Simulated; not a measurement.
# SrCl₂: why a crystal expands when it is heated

SrCl₂, cubic, space group Fm3̄m (No. 225). Phonons at six volumes (PBE, Quantum ESPRESSO) give the vibrational free energy that is added to the static energy. Triangles mark the minima; the curves are shifted so that they don't overlap.

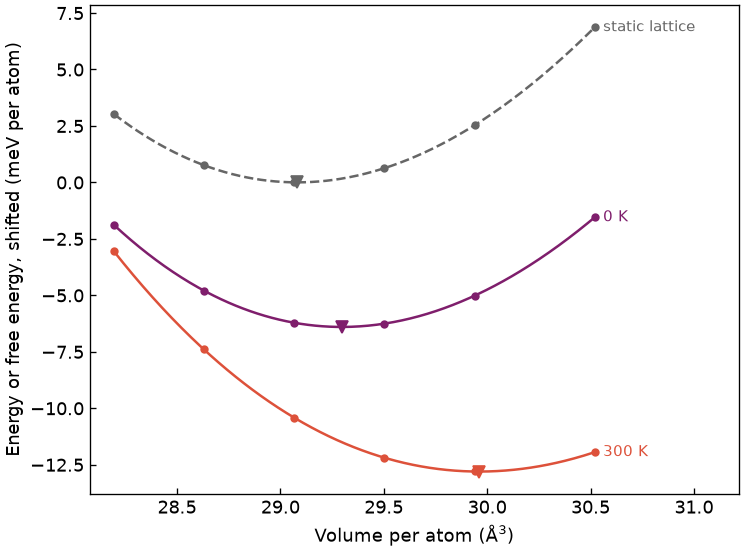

Zero-point vibrations alone move the best volume from 29.08 to 29.30 Å³ per atom, by 0.74 %. At 300 K the minimum lies at 29.96 Å³, 2.3 % above that at 0 K. Where phonons soften on expansion, a larger volume gains entropy, and with temperature that outweighs the elastic cost.

Unless a measurement is named, the values are calculated.

Measured cost of this study's runs, whether or not they are used above (PBE, SrCl2, cutoff 40 Ry), on shared hosts:

| program | run | atoms | k-mesh | supercell | hardware | runs | wall time |
| --- | --- | --- | --- | --- | --- | --- | --- |
| Quantum ESPRESSO's pw.x | SCF | 3 | 4×4×4 | – | 8 MPI ranks of Arm Neoverse V2 | 1 | 2.6 s |
| Quantum ESPRESSO's pw.x | cell relaxation | 3 | 6×6×6 | – | 8 MPI ranks of Arm Neoverse V2 | 1 | 17 s |
| Quantum ESPRESSO's pw.x | SCF | 3 | 8×8×8 | – | 8 MPI ranks of Arm Neoverse V2 | 6 | 6.2 to 7.8 s each |
| Quantum ESPRESSO's ph.x | phonons by linear response | 3 | 8×8×8 | – | 8 MPI ranks of Arm Neoverse V2 | 6 | 2.4 to 2.9 min each |
| Quantum ESPRESSO's pw.x | SCF | 24 in the unit cell | 2×2×2 | 2×2×2 | 4 MPI ranks of Arm Neoverse V2 | 7 | 4.5 to 5.2 min each |

Each time is that of one step. Some steps read the files of earlier runs, which need not all be listed here.

[This study's Quantum ESPRESSO runs used version 7.5.]
